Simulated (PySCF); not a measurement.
**Excited-state calculation, with input and output: CH3FZn**

System: CH3FZn.
Method: TDA (SOGGA11)/LANL2TZ, RKS, core potentials lanl2tz (PySCF 2.14.0).

The geometry comes from this level: GFN2-xTB.

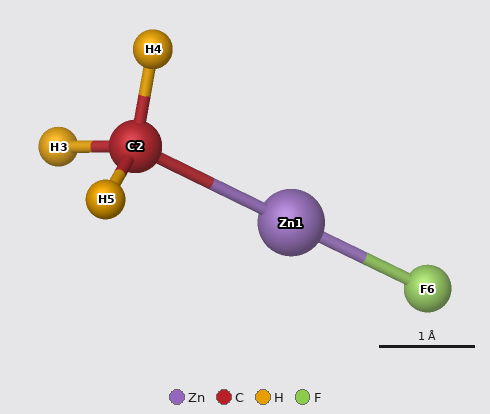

Figure 1. The structure as given in the input (ball-and-stick view, seen at a tilt; atoms are numbered from 1 in the order of the input). Sticks mark near contacts.

Input (run.py)
```python
from pyscf import gto, dft, tdscf

mol = gto.Mole()
mol.atom = '''
Zn      -0.010470       0.019370      -1.229760
C        0.003430      -0.000180       0.758400
H       -0.439930       0.903130       1.154900
H        1.015860      -0.071280       1.131670
H       -0.556880      -0.845660       1.134370
F       -0.012020      -0.005380      -2.949590
'''
mol.charge = 0
mol.ecp = {'Zn': 'lanl2tz'}
mol.verbose = 4
mol.max_memory = 1860
mol.basis = {'default': 'lanl2tz', 'C': '6-311g**', 'H': '6-311g**', 'F': '6-311g**'}
mol.build()

myscf = dft.RKS(mol)
myscf.xc = 'sogga11'
myscf = myscf.density_fit()
myscf.grids.level = 1
myscf.kernel()
if not myscf.converged:
    myscf = myscf.newton().run(myscf.mo_coeff, myscf.mo_occ)

etot = myscf.e_tot
print('E(%s) = %.9f' % ('SOGGA11', etot))

td = tdscf.TDA(myscf)
td.nstates = 6
td.singlet = False
td.kernel()
td.analyze()
roots = td.e * 27.211386
```

Launch command:
```bash
OMP_NUM_THREADS=1 python run.py
```

Output
```
PySCF version 2.14.0

[INPUT] num. atoms = 6
[INPUT] num. electrons = 30
[INPUT] charge = 0
[INPUT] spin (= nelec alpha-beta = 2S) = 0
[INPUT] symmetry False subgroup None
[INPUT] Mole.unit = angstrom
[INPUT] Symbol           X                Y                Z      unit          X                Y                Z       unit  Magmom
[INPUT]  1 Zn    -0.010470000000   0.019370000000  -1.229760000000 AA   -0.019785432524   0.036603995033  -2.323909598945 Bohr   0.0
[INPUT]  2 C      0.003430000000  -0.000180000000   0.758400000000 AA    0.006481760607  -0.000340150702   1.433168292870 Bohr   0.0
[INPUT]  3 H     -0.439930000000   0.903130000000   1.154900000000 AA   -0.831347213980   1.706668354878   2.182444701260 Bohr   0.0
[INPUT]  4 H      1.015860000000  -0.071280000000   1.131670000000 AA    1.919697180901  -0.134699678159   2.138546363387 Bohr   0.0
[INPUT]  5 H     -0.556880000000  -0.845660000000   1.134370000000 AA   -1.052350684248  -1.598065794500   2.143648623923 Bohr   0.0
[INPUT]  6 F     -0.012020000000  -0.005380000000  -2.949590000000 AA   -0.022714508017  -0.010166726550  -5.573917279756 Bohr   0.0

nuclear repulsion = 80.5918848240867
number of shells = 36
number of NR pGTOs = 120
number of NR cGTOs = 78
basis = {'default': 'lanl2tz', 'C': '6-311g**', 'H': '6-311g**', 'F': '6-311g**'}
ecp = {'Zn': 'lanl2tz'}

******** <class 'pyscf.df.df_jk.DFRKS'> ********
method = DFRKS
initial guess = minao
damping factor = 0
level_shift factor = 0
DIIS = <class 'pyscf.scf.diis.CDIIS'>
diis_start_cycle = 1
diis_space = 8
diis_damp = 0
SCF conv_tol = 1e-09
SCF conv_tol_grad = None
SCF max_cycles = 50
direct_scf = False
XC library pyscf.dft.libxc version 7.0.0
    S. Lehtola, C. Steigemann, M. J.T. Oliveira, and M. A.L. Marques.,  SoftwareX 7, 1–5 (2018)
XC functionals = sogga11
    R. Peverati, Y. Zhao, and D. G. Truhlar.,  J. Phys. Chem. Lett. 2, 1991 (2011)
    R. Peverati, Y. Zhao, and D. G. Truhlar.,  J. Phys. Chem. Lett. 2, 1991 (2011)
radial grids:
    Treutler-Ahlrichs [JCP 102, 346 (1995); DOI:10.1063/1.469408] (M4) radial grids

becke partition: Becke, JCP 88, 2547 (1988); DOI:10.1063/1.454033
pruning grids: <function nwchem_prune>
grids dens level: 1
symmetrized grids: False
atomic radii adjust function: <function treutler_atomic_radii_adjust>
small_rho_cutoff = 0
Set gradient conv threshold to 3.16228e-05
Initial guess from minao.
tot grids = 25336
Default auxbasis cc-pvtz-jkfit is used for F 6-311g**
Default auxbasis cc-pvtz-jkfit is used for C 6-311g**
Default auxbasis cc-pvtz-jkfit is used for H 6-311g**
ETB for F: l = 0, exps = 0.643784 * 2^n , n = 0..15
ETB for F: l = 1, exps = 0.643784 * 2^n , n = 0..11
ETB for F: l = 2, exps = 0.643784 * 2^n , n = 0..8
ETB for F: l = 3, exps = 1.5010809438534618 * 2^n , n = 0..3
ETB for F: l = 4, exps = 3.5 * 2^n , n = 0..0
ETB for C: l = 0, exps = 0.29117 * 2^n , n = 0..14
ETB for C: l = 1, exps = 0.29117 * 2^n , n = 0..11
ETB for C: l = 2, exps = 0.29117 * 2^n , n = 0..8
ETB for C: l = 3, exps = 0.6037754880748306 * 2^n , n = 0..3
ETB for C: l = 4, exps = 1.252 * 2^n , n = 0..0
ETB for Zn: l = 0, exps = 0.1112 * 2^n , n = 0..3
ETB for Zn: l = 1, exps = 0.08835292864415983 * 2^n , n = 0..3
ETB for Zn: l = 2, exps = 0.0702 * 2^n , n = 0..7
ETB for Zn: l = 3, exps = 0.2785913135759979 * 2^n , n = 0..4
ETB for Zn: l = 4, exps = 1.1056 * 2^n , n = 0..6
ETB for H: l = 0, exps = 0.205482 * 2^n , n = 0..8
ETB for H: l = 1, exps = 0.555178349721961 * 2^n , n = 0..4
ETB for H: l = 2, exps = 1.5 * 2^n , n = 0..0

WARN: Even tempered Gaussians are generated as DF auxbasis for  Zn

init E= -205.630220494157
  HOMO = -0.341974396067563  LUMO = -0.0957738942790165  gap/eV = 6.69946
cycle= 1 E= -206.187549017459  delta_E= -0.557  |g|= 1.61  |ddm|= 2.53
  HOMO = -0.0400518945915925  LUMO = 0.0365534372432424  gap/eV = 2.08454
cycle= 2 E= -203.508416991176  delta_E= 2.68  |g|= 4.11  |ddm|= 3.26
  HOMO = -0.216468442877712  LUMO = -0.0442450352066146  gap/eV = 4.68644
cycle= 3 E= -206.378637632832  delta_E= -2.87  |g|= 0.953  |ddm|= 2.75
  HOMO = -0.278189941436841  LUMO = -0.0477925338121779  gap/eV = 6.26943
cycle= 4 E= -206.563803934237  delta_E= -0.185  |g|= 0.265  |ddm|= 0.847
  HOMO = -0.236999551217216  LUMO = -0.029908777605808  gap/eV = 5.63523
cycle= 5 E= -206.573672110965  delta_E= -0.00987  |g|= 0.141  |ddm|= 0.272
  HOMO = -0.248117995309456  LUMO = -0.0316502979358013  gap/eV = 5.89039
cycle= 6 E= -206.577434119114  delta_E= -0.00376  |g|= 0.0427  |ddm|= 0.119
  HOMO = -0.244934007123834  LUMO = -0.0331366834908877  gap/eV = 5.76330
cycle= 7 E= -206.577893311784  delta_E= -0.000459  |g|= 0.0049  |ddm|= 0.0461
  HOMO = -0.245415459111203  LUMO = -0.0336269941564957  gap/eV = 5.76306
cycle= 8 E= -206.577901889947  delta_E= -8.58e-06  |g|= 0.00117  |ddm|= 0.0103
  HOMO = -0.245564558640619  LUMO = -0.0337517309317512  gap/eV = 5.76372
cycle= 9 E= -206.577902275103  delta_E= -3.85e-07  |g|= 0.000259  |ddm|= 0.00199
  HOMO = -0.245532848693255  LUMO = -0.0337576058257767  gap/eV = 5.76270
cycle= 10 E= -206.577902293819  delta_E= -1.87e-08  |g|= 6.89e-05  |ddm|= 0.000401
  HOMO = -0.245536024960176  LUMO = -0.0337670790084204  gap/eV = 5.76253
cycle= 11 E= -206.577902294964  delta_E= -1.15e-09  |g|= 3.18e-05  |ddm|= 0.000162
  HOMO = -0.245537758116821  LUMO = -0.033767837882948  gap/eV = 5.76255
cycle= 12 E= -206.577902295371  delta_E= -4.07e-10  |g|= 5.07e-06  |ddm|= 5.09e-05
  HOMO = -0.245538316847575  LUMO = -0.0337678803078774  gap/eV = 5.76257
```

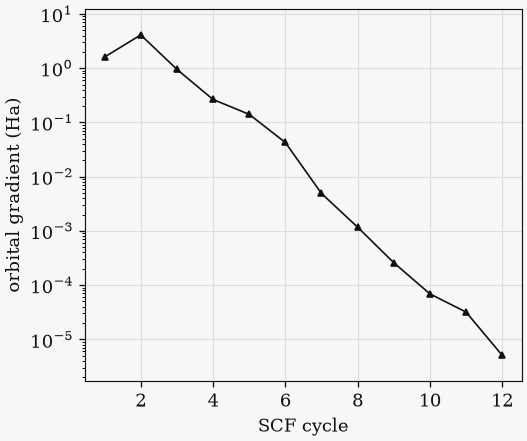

Figure 2. Convergence of the self-consistent field: orbital gradient against the SCF cycle. The residual comes down, with one marked jump up, by a factor of about 2.5, at step 2.

```
Extra cycle  E= -206.577902295367  delta_E= 4.89e-12  |g|= 6.99e-06  |ddm|= 1.15e-05
converged SCF energy = -206.577902295367
E(SOGGA11) = -206.577902295

******** <class 'pyscf.tdscf.rks.TDA'> for <class 'pyscf.df.df_jk.DFRKS'> ********
nstates = 6 triplet
deg_eia_thresh = 1.000e-03
wfnsym = None
conv_tol = 1e-05
eigh lindep = 1e-12
eigh level_shift = 0
eigh max_cycle = 100

Excitation energies (eV)
[5.5381994  6.23375959 6.23459982 7.18032793 7.1959429  7.25836028]

** Triplet excitation energies and oscillator strengths **
      15 -> 16        0.69822
      13 -> 16        0.51335
      14 -> 16        0.46175
      15 -> 17        0.13500
      13 -> 16       -0.46153
      14 -> 16        0.51340
      15 -> 18        0.13550
      12 -> 16        0.16063
      12 -> 17        0.12135
      13 -> 16       -0.12485
      15 -> 17        0.65474
      12 -> 18       -0.12828
      14 -> 16        0.13118
      15 -> 18       -0.66724
      12 -> 16       -0.60127
      13 -> 17        0.20264
      14 -> 18        0.20326
      15 -> 17        0.15822
      15 -> 18       -0.10597

** Transition electric dipole moments (AU) **
state          X           Y           Z        Dip. S.      Osc.
  1         0.0000      0.0000      0.0000      0.0000      0.0000
  2         0.0000      0.0000      0.0000      0.0000      0.0000
  3         0.0000      0.0000      0.0000      0.0000      0.0000
  4         0.0000      0.0000      0.0000      0.0000      0.0000
  5         0.0000      0.0000      0.0000      0.0000      0.0000
  6         0.0000      0.0000      0.0000      0.0000      0.0000

WARN: ECP detected. Skipping calculation of transition velocity and magnetic dipole moments, which have not yet been implemented.
```

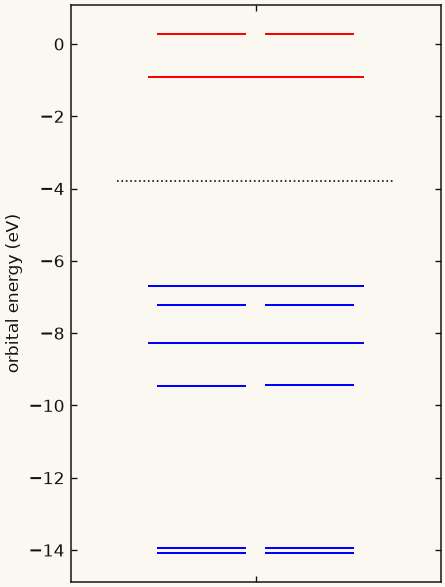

Figure 3. Orbital energies near the frontier; the dotted line parts filled from empty levels, and levels within 0.02 eV of each other stand side by side. Highest filled −6.68 eV, lowest empty −0.92 eV, 5.76 eV apart.

Summary

```tsv
quantity	value
outcome	converged
total energy	−206.577902 hartree
basis functions	78
HOMO	−6.68 eV
LUMO	−0.92 eV
dipole moment	2.11 D
hardware	1 thread of Intel Xeon (Granite Rapids), 64 GiB of memory available, shared host
wall time	6.3 s
peak memory	0.23 GiB
```

Notes

Settings chosen away from the usual ones: tied set to false; grid set to 1.
